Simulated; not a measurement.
# Neighbours in LaRu₂, shell by shell

LaRu₂, cubic, space group Fd3̄m (No. 227), with a = 7.711 Å. The picture shows the structure after relaxing cell and atoms with PBE.

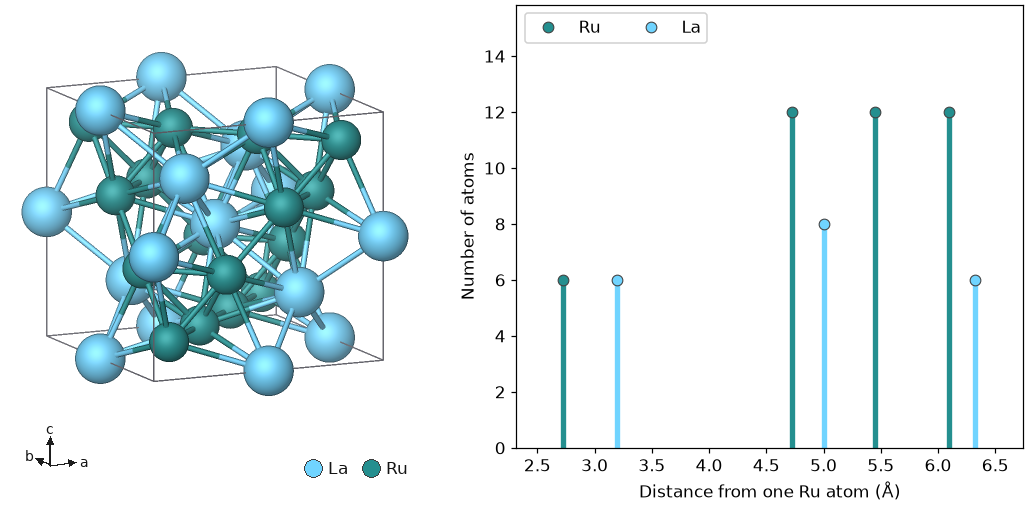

Counting outward from one Ru, the atoms come in shells: 6 Ru at 2.73 Å, 6 La at 3.20 Å, 12 Ru at 4.72 Å and 8 La at 5.01 Å. These are the distances at which a pair distribution function of the crystal peaks. The nearest atoms are Ru themselves.

| distance (Å) | element | atoms |
| --- | --- | --- |
| 2.726 | Ru | 6 |
| 3.197 | La | 6 |
| 4.722 | Ru | 12 |
| 5.008 | La | 8 |
| 5.453 | Ru | 12 |
| 6.096 | Ru | 12 |
| 6.321 | La | 6 |

Cost of the run (cell relaxation, PBE, LaRu2, 6 atoms, k-mesh 8×8×8, cutoff 420 eV): 5.8 s of wall time on 4 threads of Intel Xeon 6975P-C (Granite Rapids), shared host.
